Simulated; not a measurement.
# N_i (7-fold void) (0) in a 120-atom cell of Be3N2 (P6_3/mmc)

How does the lattice of Be3N2 (P6_3/mmc) respond to N_i (7-fold void) at charge 0, and which states lie at the filling edge? The model is a cell of 120 host atoms with 1 N put in.

Method: plane-wave PAW DFT, PBEsol and r2SCAN; relaxation and single points of a defect supercell.

## Step 1: The starting structure

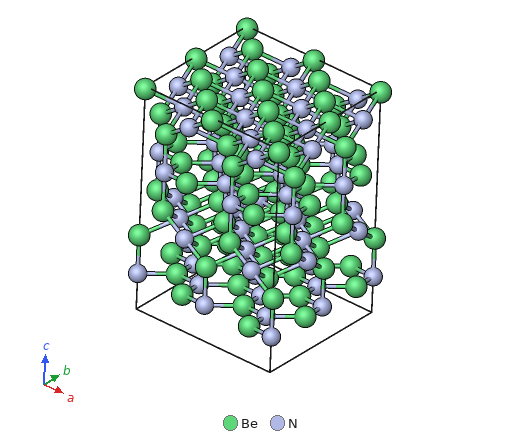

The cell as given, slightly off an axis (beryllium green, nitrogen light blue). Some periodic images of atoms are drawn too.

The cell holds 121 atoms: 72 Be and 49 N. Its edges and angles: a = 9.829 Å, b = 9.829 Å, c = 9.710 Å, α = 90.0°, β = 90.0°, γ = 120.0°. It derives from Be3N2 (space group P6_3/mmc). Nearest the centre at fractional (0.500, 0.667, 0.090): N121 at 0.00 Å, Be97 at 1.64 Å, Be91 at 1.64 Å, Be92 at 1.64 Å, Be33 at 1.64 Å, N51 at 1.86 Å, N110 at 1.86 Å, N109 at 1.86 Å.

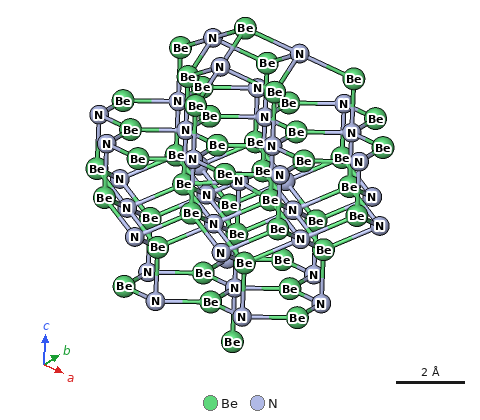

The atoms within 5 Å of the centre.

Known beforehand: the electronic dielectric constant, (4.54, 4.54, 5.47), and the static one, (11.71, 11.71, 32.82), from a response run on this crystal (DFPT, PBEsol) at that run's own cell.

The cell's shortest repeat is 9.7 Å.

The run is spin-polarised, with the moment locked to 1 μB.

## Step 2: Geometry, PBEsol

Random displacements of about 0.05 Å break the site symmetry at the start, so that the relaxation can reach a distorted minimum if there is one. Forces are taken at one point at (¼, ¼, ¼). The electron count is odd, so at least one spin is unpaired; this run locks the moment at 1 μB.

q0_M1.relax/input.yaml

```yaml
crystal:
  lattice:
    - [8.51188336, 4.91433815, 0.0]
    - [-8.51188336, 4.91433815, 0.0]
    - [0.0, 0.0, 9.71005664]
  atoms:
    - { symbol: Be, position: [0.0, 0.33333333, 0.07824696] }
    - { symbol: Be, position: [0.16666667, 0.16666667, 0.07824696] }
    - { symbol: Be, position: [0.33333333, 0.0, 0.07824696] }
    - { symbol: Be, position: [0.0, 0.16666667, 0.57824696] }
    - { symbol: Be, position: [0.16666667, 0.0, 0.57824696] }
    - { symbol: Be, position: [0.33333333, 0.33333333, 0.57824696] }
    - { symbol: Be, position: [0.0, 0.16666667, 0.92175304] }
    - { symbol: Be, position: [0.16666667, 0.0, 0.92175304] }
    - { symbol: Be, position: [0.33333333, 0.33333333, 0.92175304] }
    - { symbol: Be, position: [0.0, 0.33333333, 0.42175304] }
    - { symbol: Be, position: [0.16666667, 0.16666667, 0.42175304] }
    - { symbol: Be, position: [0.33333333, 0.0, 0.42175304] }
    - { symbol: Be, position: [0.0, 0.0, 0.25] }
    - { symbol: Be, position: [0.16666667, 0.33333333, 0.25] }
    - { symbol: Be, position: [0.33333333, 0.16666667, 0.25] }
    - { symbol: Be, position: [0.0, 0.0, 0.75] }
    - { symbol: Be, position: [0.16666667, 0.33333333, 0.75] }
    - { symbol: Be, position: [0.33333333, 0.16666667, 0.75] }
    - { symbol: "N", position: [0.0, 0.0, 0.0] }
    - { symbol: "N", position: [0.16666667, 0.33333333, 0.0] }
    - { symbol: "N", position: [0.33333333, 0.16666667, 0.0] }
    - { symbol: "N", position: [0.0, 0.0, 0.5] }
    - { symbol: "N", position: [0.16666667, 0.33333333, 0.5] }
    - { symbol: "N", position: [0.33333333, 0.16666667, 0.5] }
    - { symbol: "N", position: [0.0, 0.33333333, 0.25] }
    - { symbol: "N", position: [0.16666667, 0.16666667, 0.25] }
    - { symbol: "N", position: [0.33333333, 0.0, 0.25] }
    - { symbol: "N", position: [0.0, 0.16666667, 0.75] }
    - { symbol: "N", position: [0.16666667, 0.0, 0.75] }
    - { symbol: "N", position: [0.33333333, 0.33333333, 0.75] }
    - { symbol: Be, position: [0.0, 0.83333333, 0.07824696] }
    - { symbol: Be, position: [0.16666667, 0.66666667, 0.07824696] }
    - { symbol: Be, position: [0.33333333, 0.5, 0.07824696] }
    - { symbol: Be, position: [0.0, 0.66666667, 0.57824696] }
    - { symbol: Be, position: [0.16666667, 0.5, 0.57824696] }
    - { symbol: Be, position: [0.33333333, 0.83333333, 0.57824696] }
    - { symbol: Be, position: [0.0, 0.66666667, 0.92175304] }
    - { symbol: Be, position: [0.16666667, 0.5, 0.92175304] }
    - { symbol: Be, position: [0.33333333, 0.83333333, 0.92175304] }
    - { symbol: Be, position: [0.0, 0.83333333, 0.42175304] }
    - { symbol: Be, position: [0.16666667, 0.66666667, 0.42175304] }
    - { symbol: Be, position: [0.33333333, 0.5, 0.42175304] }
    - { symbol: Be, position: [0.0, 0.5, 0.25] }
    - { symbol: Be, position: [0.16666667, 0.83333333, 0.25] }
    - { symbol: Be, position: [0.33333333, 0.66666667, 0.25] }
    - { symbol: Be, position: [0.0, 0.5, 0.75] }
    - { symbol: Be, position: [0.16666667, 0.83333333, 0.75] }
    - { symbol: Be, position: [0.33333333, 0.66666667, 0.75] }
    - { symbol: "N", position: [0.0, 0.5, 0.0] }
    - { symbol: "N", position: [0.16666667, 0.83333333, 0.0] }
    - { symbol: "N", position: [0.33333333, 0.66666667, 0.0] }
    - { symbol: "N", position: [0.0, 0.5, 0.5] }
    - { symbol: "N", position: [0.16666667, 0.83333333, 0.5] }
    - { symbol: "N", position: [0.33333333, 0.66666667, 0.5] }
    - { symbol: "N", position: [0.0, 0.83333333, 0.25] }
    - { symbol: "N", position: [0.16666667, 0.66666667, 0.25] }
    - { symbol: "N", position: [0.33333333, 0.5, 0.25] }
    - { symbol: "N", position: [0.0, 0.66666667, 0.75] }
    - { symbol: "N", position: [0.16666667, 0.5, 0.75] }
    - { symbol: "N", position: [0.33333333, 0.83333333, 0.75] }
    - { symbol: Be, position: [0.5, 0.33333333, 0.07824696] }
    - { symbol: Be, position: [0.66666667, 0.16666667, 0.07824696] }
    - { symbol: Be, position: [0.83333333, 0.0, 0.07824696] }
    - { symbol: Be, position: [0.5, 0.16666667, 0.57824696] }
    - { symbol: Be, position: [0.66666667, 0.0, 0.57824696] }
    - { symbol: Be, position: [0.83333333, 0.33333333, 0.57824696] }
    - { symbol: Be, position: [0.5, 0.16666667, 0.92175304] }
    - { symbol: Be, position: [0.66666667, 0.0, 0.92175304] }
    - { symbol: Be, position: [0.83333333, 0.33333333, 0.92175304] }
    - { symbol: Be, position: [0.5, 0.33333333, 0.42175304] }
    - { symbol: Be, position: [0.66666667, 0.16666667, 0.42175304] }
    - { symbol: Be, position: [0.83333333, 0.0, 0.42175304] }
    - { symbol: Be, position: [0.5, 0.0, 0.25] }
    - { symbol: Be, position: [0.66666667, 0.33333333, 0.25] }
    - { symbol: Be, position: [0.83333333, 0.16666667, 0.25] }
    - { symbol: Be, position: [0.5, 0.0, 0.75] }
    - { symbol: Be, position: [0.66666667, 0.33333333, 0.75] }
    - { symbol: Be, position: [0.83333333, 0.16666667, 0.75] }
    - { symbol: "N", position: [0.5, 0.0, 0.0] }
    - { symbol: "N", position: [0.66666667, 0.33333333, 0.0] }
    - { symbol: "N", position: [0.83333333, 0.16666667, 0.0] }
    - { symbol: "N", position: [0.5, 0.0, 0.5] }
    - { symbol: "N", position: [0.66666667, 0.33333333, 0.5] }
    - { symbol: "N", position: [0.83333333, 0.16666667, 0.5] }
    - { symbol: "N", position: [0.5, 0.33333333, 0.25] }
    - { symbol: "N", position: [0.66666667, 0.16666667, 0.25] }
    - { symbol: "N", position: [0.83333333, 0.0, 0.25] }
    - { symbol: "N", position: [0.5, 0.16666667, 0.75] }
    - { symbol: "N", position: [0.66666667, 0.0, 0.75] }
    - { symbol: "N", position: [0.83333333, 0.33333333, 0.75] }
    - { symbol: Be, position: [0.5, 0.83333333, 0.07824696] }
    - { symbol: Be, position: [0.66666667, 0.66666667, 0.07824696] }
    - { symbol: Be, position: [0.83333333, 0.5, 0.07824696] }
    - { symbol: Be, position: [0.5, 0.66666667, 0.57824696] }
    - { symbol: Be, position: [0.66666667, 0.5, 0.57824696] }
    - { symbol: Be, position: [0.83333333, 0.83333333, 0.57824696] }
    - { symbol: Be, position: [0.5, 0.66666667, 0.92175304] }
    - { symbol: Be, position: [0.66666667, 0.5, 0.92175304] }
    - { symbol: Be, position: [0.83333333, 0.83333333, 0.92175304] }
    - { symbol: Be, position: [0.5, 0.83333333, 0.42175304] }
    - { symbol: Be, position: [0.66666667, 0.66666667, 0.42175304] }
    - { symbol: Be, position: [0.83333333, 0.5, 0.42175304] }
    - { symbol: Be, position: [0.5, 0.5, 0.25] }
    - { symbol: Be, position: [0.66666667, 0.83333333, 0.25] }
    - { symbol: Be, position: [0.83333333, 0.66666667, 0.25] }
    - { symbol: Be, position: [0.5, 0.5, 0.75] }
    - { symbol: Be, position: [0.66666667, 0.83333333, 0.75] }
    - { symbol: Be, position: [0.83333333, 0.66666667, 0.75] }
    - { symbol: "N", position: [0.5, 0.5, 0.0] }
    - { symbol: "N", position: [0.66666667, 0.83333333, 0.0] }
    - { symbol: "N", position: [0.83333333, 0.66666667, 0.0] }
    - { symbol: "N", position: [0.5, 0.5, 0.5] }
    - { symbol: "N", position: [0.66666667, 0.83333333, 0.5] }
    - { symbol: "N", position: [0.83333333, 0.66666667, 0.5] }
    - { symbol: "N", position: [0.5, 0.83333333, 0.25] }
    - { symbol: "N", position: [0.66666667, 0.66666667, 0.25] }
    - { symbol: "N", position: [0.83333333, 0.5, 0.25] }
    - { symbol: "N", position: [0.5, 0.66666667, 0.75] }
    - { symbol: "N", position: [0.66666667, 0.5, 0.75] }
    - { symbol: "N", position: [0.83333333, 0.83333333, 0.75] }
    - { symbol: "N", position: [0.5, 0.666667, 0.09025] }
  host:
    repeats: [2, 2, 1]
    atoms:
      - { symbol: Be, position: [0.0, 0.66666667, 0.07824696] }
      - { symbol: Be, position: [0.33333333, 0.33333333, 0.07824696] }
      # ... 28 more atoms of the perfect host
basis:
  ecutwfc: 420
  xc_grid: 2
hamiltonian:
  xc: pbesol
kpoints:
  mp_grid: { grid: [1, 1, 1], shift: [0.25, 0.25, 0.25] }
magnetization:
  spin_polarized: true
  initial_magnetization: 1
  spin_locking: { lock_magnetization: hard }
scf:
  occupations: { method: fixed }
  max_iter: 60
output:
  forces: true
  charged_corrections:
    epsilon: [4.54, 4.54, 5.47]
    static_epsilon: [11.71, 11.71, 32.82]
    defect_position: [0.5, 0.666667, 0.09025]
relax:
  f_tol: 0.02
  max_steps: 80
  random_displacement: { amplitude: 0.05, seed: 108 }
checkpoint:
  write: "../q0_M1.relax.run"
  compress: false
  write_wavefunctions: true
  write_every: 100000
```

Run with:

```sh
> dft run input.yaml --threads 4 --pin off --max-ram 7536MiB --backend cpu --events-out ev --progress --plain --runs-dir out
```

Numbers of over 12 decimals in the logs are rounded to 6 here.

What it wrote:

```text
[... repeated set-up lines and file paths are left out, and long positions are rounded to six places ...]
Engine: dft, aarch64-unknown-linux-gnu
Pseudopotentials: kind: paw
Pseudopotential: Be, paw, valence charge 2, recommended cutoff 420 eV (normal), Be.paw
Pseudopotential: N, paw, valence charge 5, recommended cutoff 420 eV (normal), N.paw
Functional definition: PBEsol
  exchange = pbesol_x
  correlation = pbesol_c
Crystal: 121 atoms, lattice volume = 812.349 Å³
Basis set: ecut = 420 eV, 15933 PW (Γ), exchange–correlation on 144×144×144 points (8 copies of the dense FFT grid, shifted against one another)
Bands: 316, of which v1, the nominal top of the filled ones, is band 195 counted from 1 (194 counted from 0)
Symmetry: 1 space group operations
k-points: 1
Non-local potential: Be, projectors of the file, l = 0: 2, l = 1: 2, l = 2: 1
Non-local potential: N, projectors of the file, l = 0: 2, l = 1: 2, l = 2: 1
PAW form: soft (Blöchl's): semilocal exchange-correlation on the pseudo side does not see the compensation charge
PAW frozen core: Be, regenerated for the run's functional, and the local potential with it (the file was generated under x = pbe(κ = 0.804, μ = 0.219515), c = pbe(β = 0.066725))
PAW frozen core: N, regenerated for the run's functional, and the local potential with it (the file was generated under x = pbe(κ = 0.804, μ = 0.219515), c = pbe(β = 0.066725))
PAW one-centre angular grid: Be, 110 points (default); XC on 64 Gauss nodes
PAW one-centre angular grid: N, 110 points (default); XC on 64 Gauss nodes
Initial density: superposition of atomic densities (chi_scale 0.1, normalization cell, long waves kept (reshape's long-wave potential 0.22 eV rms))
Starting moments: Σ|m| = 1 μB on 121 of 121 sites
Initial wavefunctions: pseudopotential atomic-orbital guess
Functional: x = pbesol(κ = 0.804, μ = 0.123457), c = pbesol(β = 0.046)
SCF iter   1: F=—  HF=-25212.436541 eV  |F-HF|=—  |Δ(HF+E_count)|=         —  Δρ=6.09e-2 (↑6.09e-2 ↓6.08e-2)  dr2=1.36e2  dr2_m=3.28e-1  M=1.000 μB ∫|m|=1.002 μB  β_m=0.30  ethr=3.10e-3  ⟨swp⟩=6.0  Hψ=2328  notcnv=0  defer=236
preconditioner: auto → Resta (q_TF=auto, 2.413 Å⁻¹)  ε∞=3.5  [insulator: Δε(μ)=0.171 eV  Ē_g=16.392 eV  n_scr=198 (ndim 8)  ℏωp=25.7 eV  f_vac=0.000  ε∞_Penn≈3.5]
spin=Collinear: Resta preconditioning applied to the charge; magnetization (m = ρ↑ − ρ↓) channel mixes plain (no charge-response kernel on spin).
SCF iter   2: F=—  HF=-25180.902625 eV  |F-HF|=—  |Δ(HF+E_count)|=    3.15e1  Δρ=3.25e-2 (↑3.25e-2 ↓3.24e-2)  dr2=3.78e1  dr2_m=2.08e-1  M=1.000 μB ∫|m|=1.007 μB  β_m=0.44  ethr=3.10e-3  ⟨swp⟩=2.0  Hψ=1035  notcnv=0  defer=237
SCF iter   3: F=—  HF=-25172.302748 eV  |F-HF|=—  |Δ(HF+E_count)|=    8.60e0  Δρ=1.95e-2 (↑1.95e-2 ↓1.89e-2)  dr2=8.99e0  dr2_m=6.59e-2  M=1.000 μB ∫|m|=1.064 μB  β_m=0.45  ethr=3.10e-3  ⟨swp⟩=3.0  Hψ=920  notcnv=0  defer=237
SCF iter   4: F=—  HF=-25170.804035 eV  |F-HF|=—  |Δ(HF+E_count)|=    1.50e0  Δρ=9.44e-3 (↑8.84e-3 ↓9.44e-3)  dr2=1.57e0  dr2_m=4.57e-2  M=1.000 μB ∫|m|=1.278 μB  β_m=0.59  ethr=2.31e-3  ⟨swp⟩=2.0  Hψ=658  notcnv=0  defer=238
SCF iter   5: F=—  HF=-25171.017083 eV  |F-HF|=—  |Δ(HF+E_count)|=   2.13e-1  Δρ=1.49e-2 (↑1.20e-2 ↓1.49e-2)  dr2=3.77e0  dr2_m=3.21e-2  M=1.000 μB ∫|m|=1.134 μB  β_m=0.44  ethr=4.04e-4  ⟨swp⟩=2.5  Hψ=792  notcnv=0  defer=239  recentre
SCF iter   6: F=—  HF=-25170.703194 eV  |F-HF|=—  |Δ(HF+E_count)|=   3.14e-1  Δρ=8.35e-3 (↑8.35e-3 ↓3.88e-3)  dr2=1.76e-1  dr2_m=2.62e-1  M=1.000 μB ∫|m|=2.172 μB  β_m=0.72  ethr=4.04e-4  ⟨swp⟩=2.0  Hψ=916  notcnv=0  defer=239
SCF iter   7: F=—  HF=-25170.815932 eV  |F-HF|=—  |Δ(HF+E_count)|=   1.13e-1  Δρ=5.12e-3 (↑5.12e-3 ↓2.36e-3)  dr2=5.25e-2  dr2_m=9.91e-2  M=1.000 μB ∫|m|=2.259 μB  β_m=0.86  ethr=4.52e-5  ⟨swp⟩=3.0  Hψ=794  notcnv=0  defer=239
SCF iter   8: F=—  HF=-25170.879493 eV  |F-HF|=—  |Δ(HF+E_count)|=   6.36e-2  Δρ=1.97e-3 (↑1.97e-3 ↓9.68e-4)  dr2=2.74e-2  dr2_m=1.00e-2  M=1.000 μB ∫|m|=2.315 μB  β_m=0.77  ethr=1.35e-5  ⟨swp⟩=3.0  Hψ=922  notcnv=0  defer=239
SCF iter   9: F=—  HF=-25170.879318 eV  |F-HF|=—  |Δ(HF+E_count)|=   1.74e-4  Δρ=1.28e-3 (↑1.28e-3 ↓4.00e-4)  dr2=6.99e-3  dr2_m=4.32e-3  M=1.000 μB ∫|m|=2.328 μB  β_m=0.82  ethr=7.03e-6  ⟨swp⟩=3.0  Hψ=919  notcnv=0  defer=239
SCF iter  10: F=—  HF=-25170.881107 eV  |F-HF|=—  |Δ(HF+E_count)|=   1.79e-3  Δρ=2.69e-4 (↑2.69e-4 ↓1.47e-4)  dr2=7.76e-4  dr2_m=9.40e-5  M=1.000 μB ∫|m|=2.346 μB  β_m=0.83  ethr=1.80e-6  ⟨swp⟩=2.5  Hψ=793  notcnv=0  defer=238
SCF iter  11: F=—  HF=-25170.881076 eV  |F-HF|=—  |Δ(HF+E_count)|=   3.03e-5  Δρ=1.30e-4 (↑1.30e-4 ↓7.03e-5)  dr2=6.49e-5  dr2_m=5.66e-5  M=1.000 μB ∫|m|=2.347 μB  β_m=0.84  ethr=1.99e-7  ⟨swp⟩=2.0  Hψ=790  notcnv=0  defer=239
SCF iter  12: F=—  HF=-25170.881141 eV  |F-HF|=—  |Δ(HF+E_count)|=   6.52e-5  Δρ=8.19e-5 (↑7.34e-5 ↓8.19e-5)  dr2=2.51e-5  dr2_m=3.80e-5  M=1.000 μB ∫|m|=2.347 μB  β_m=0.92  ethr=1.67e-8  ⟨swp⟩=2.5  Hψ=788  notcnv=0  defer=239
SCF iter  13: F=—  HF=-25170.881185 eV  |F-HF|=—  |Δ(HF+E_count)|=   4.33e-5  Δρ=7.83e-5 (↑7.83e-5 ↓4.75e-5)  dr2=9.84e-6  dr2_m=2.70e-5  M=1.000 μB ∫|m|=2.346 μB  β_m=0.96  ethr=2.57e-9  ⟨swp⟩=4.0  Hψ=1421  notcnv=0
[...]
relax step   5: F+E_penalty+E_count = -25177.45391101 eV  Δ(F+E_penalty+E_count) = -7.339e-1 eV  max|allowed force component| = 3.628e0 eV/Å  Δτ_max = 0.1947 Å  (7 SCF iters, dr2 threshold 1.00e-4 eV, accepted)
relax step   6: F+E_penalty+E_count = -25178.50177188 eV  Δ(F+E_penalty+E_count) = -1.048e0 eV  max|allowed force component| = 3.452e0 eV/Å  Δτ_max = 0.1945 Å  (7 SCF iters, dr2 threshold 1.00e-4 eV, accepted)
relax step   7: F+E_penalty+E_count = -25179.42612039 eV  Δ(F+E_penalty+E_count) = -9.243e-1 eV  max|allowed force component| = 1.676e0 eV/Å  Δτ_max = 0.1943 Å  (6 SCF iters, dr2 threshold 1.00e-4 eV, accepted)
relax step   8: F+E_penalty+E_count = -25180.44692730 eV  Δ(F+E_penalty+E_count) = -1.021e0 eV  max|allowed force component| = 1.433e0 eV/Å  Δτ_max = 0.2000 Å  (6 SCF iters, dr2 threshold 1.00e-4 eV, accepted)
relax step   9: F+E_penalty+E_count = -25181.24797099 eV  Δ(F+E_penalty+E_count) = -8.010e-1 eV  max|allowed force component| = 9.141e-1 eV/Å  Δτ_max = 0.2000 Å  (6 SCF iters, dr2 threshold 1.00e-4 eV, accepted)
relax step  10: F+E_penalty+E_count = -25181.43856457 eV  Δ(F+E_penalty+E_count) = -1.906e-1 eV  max|allowed force component| = 2.470e-1 eV/Å  Δτ_max = 0.1490 Å  (6 SCF iters, dr2 threshold 1.00e-4 eV, accepted)
relax step  11: F+E_penalty+E_count = -25181.44967954 eV  Δ(F+E_penalty+E_count) = -1.111e-2 eV  max|allowed force component| = 1.085e-1 eV/Å  Δτ_max = 0.0395 Å  (5 SCF iters, dr2 threshold 4.45e-6 eV, accepted)
relax step  12: F+E_penalty+E_count = -25181.45276277 eV  Δ(F+E_penalty+E_count) = -3.083e-3 eV  max|allowed force component| = 2.577e-2 eV/Å  Δτ_max = 0.0109 Å  (6 SCF iters, dr2 threshold 8.59e-7 eV, accepted)
[...]
relax step  13: F+E_penalty+E_count = -25181.45298992 eV  Δ(F+E_penalty+E_count) = -2.271e-4 eV  max|allowed force component| = 5.826e-3 eV/Å  Δτ_max = 0.0036 Å  (6 SCF iters, accepted)
NSCF: frozen V_eff on 1 k-points
the band table was solved once a step of the walk had ended and its energy, with any forces and stress, was formed, with the checks that follow a solve (3308 applications of the Hamiltonian). They found nothing against the state; [...]
SCF converged after 6 iterations
Stability checked in part: among states of this total moment the steps that led to this state did not find it unstable. No probe was made; neither looks for a lower state of another moment (fixed_total_moment; see scf.lower_state_search)
Magnetization: 1.0000 μB (195.0000 up, 194.0000 down)
Absolute magnetization: 1.0820 μB (∫|ρ↑−ρ↓|, with the PAW one-centre terms)
Spin contamination: 0.0015 ħ² per cell (⟨S²⟩ above its minimum at these occupations)
Per-site moments (μB) at R_I (Å): [(0.000852182, 0.689043), (0.000793569, 0.689138), (0.000165876, 0.688466), [... 118 left out ...]
Free energy (F): -25181.452990 eV
Harris-Foulkes:  -25181.452990 eV  (|F-HF|=6.33e-10)
Internal energy: -25181.452990 eV  (E = F + TS)
E sigma→0 (E₀):  -25181.452990 eV
Fermi energy:    8.323728 (↑ 8.289839, ↓ 8.323728) eV
--- Per-component energies (eV) ---
  E_band       = 700.054967
  E_kinetic    = 8129.998573
  E_local      = -9977.655841  (includes V_loc(G=0)·N_el)
  E_nonlocal   = 2572.712006
  E_hartree    = 3179.276177
  E_xc         = -4402.483508
  E_vxc        = -5319.065532  (∫ρ·V_xc dr)
  E_paw        = -10146.692172  (= ΣΔE_a)
  E_vpaw       = -1064.491427  (= ΣTr[D̂ρ^β])
  E_aug_tail   = 0.004742  (compensation charges beyond the density's cutoff)
  E_ewald      = -14538.676065
  E_core_change = 2.063098  (= ΣΔE_core)
  E_smearing   = -0.000000  (= −TS)
  E_closure    = 0.000000  (closes the sum)
  Σ components = -25181.452990   (vs F -25181.452990, Δ=0.00e0)
--- Forces (eV/Å), atoms counted from 1 ---
  atom   1  Be     0.00028497     0.00034522     0.00000676
  atom   2  Be    -0.00090353     0.00133324     0.00068407
  [... 30 atoms left out ...]
  atom  33  Be     0.00066227    -0.00008323    -0.00011696
  [... 11 atoms left out ...]
  atom  45  Be    -0.00191342    -0.00021183    -0.00002611
  [... 5 atoms left out ...]
  atom  51  N      0.00195590     0.00262985     0.00109169
  [... 39 atoms left out ...]
  atom  91  Be    -0.00483548     0.00262689     0.00550909
  atom  92  Be     0.00582623    -0.00289233    -0.00096087
  [... 4 atoms left out ...]
  atom  97  Be     0.00432886     0.00000293    -0.00151115
  [... 11 atoms left out ...]
  atom 109  N      0.00083639    -0.00298937     0.00104335
  atom 110  N      0.00369739     0.00364996     0.00251662
  [... 4 atoms left out ...]
  atom 115  N      0.00043006    -0.00147381     0.00021467
  [... 5 atoms left out ...]
  atom 121  N     -0.00267832     0.00067325    -0.00324070
  max |Σ_I F_I| component: 6.49e-5 eV/Å
--- Band table (eV) ---
  k-point 0 ↑: bands = ["-11.4948", "-8.1212", "-7.8560", "-7.8552", [... 308 left out ...] "19.6223", "19.7023", "19.7520", "19.7676"]
  k-point 0 ↓: bands = ["-11.1405", "-8.1144", "-7.8513", "-7.8423", [... 308 left out ...] "19.6272", "19.7086", "19.7587", "19.7768"]
--- Relaxed structure (13 steps of the walk, 13 accepted, 0 SCFs on fresh bases) ---
  F+E_penalty+E_count = -25181.45298992 eV   max|allowed force component| = 5.826e-3 eV/Å
  atoms:
    - { symbol: Be, position: [-0.000540, 0.335165, 0.079650] }
    - { symbol: Be, position: [0.169012, 0.165887, 0.079676] }
    [... 30 atoms left out ...]
    - { symbol: Be, position: [0.323598, 0.490043, 0.083585] }
    [... 11 atoms left out ...]
    - { symbol: Be, position: [0.327836, 0.661970, 0.261194] }
    [... 5 atoms left out ...]
    - { symbol: N, position: [0.319364, 0.657364, 0.000317] }
    [... 39 atoms left out ...]
    - { symbol: Be, position: [0.476030, 0.820860, 0.086947] }
    - { symbol: Be, position: [0.655097, 0.642778, 0.087211] }
    [... 4 atoms left out ...]
    - { symbol: Be, position: [0.475677, 0.642162, 0.928137] }
    [... 11 atoms left out ...]
    - { symbol: N, position: [0.491071, 0.485950, 0.000579] }
    - { symbol: N, position: [0.719233, 0.885725, -0.042344] }
    [... 4 atoms left out ...]
    - { symbol: N, position: [0.491964, 0.829301, 0.257161] }
    [... 5 atoms left out ...]
    - { symbol: N, position: [0.611697, 0.777957, 0.043847] }
```

Run time: 5.6 min. Hardware: 4 threads of Arm Neoverse V2, shared host; peak memory 3 GiB; 22 min of CPU time.

[end of part 1 of 2]

[Logs are printed without paths, hosts, clocks, repeated set-up lines and the standing remarks that a program may print on its own settings, such as how far it seeks lower states.]

[Hosts, paths, dates, database ids (printed as entryN), source tags and the programs' standing remarks are cut or masked in the printed files.]

[A defect's name tells the site on which it was built; relaxed atoms can leave that site.]

[For some hosts the program warned that the k-mesh of the response run may be too coarse for force constants and the static dielectric constant; such warnings are not shown here.]
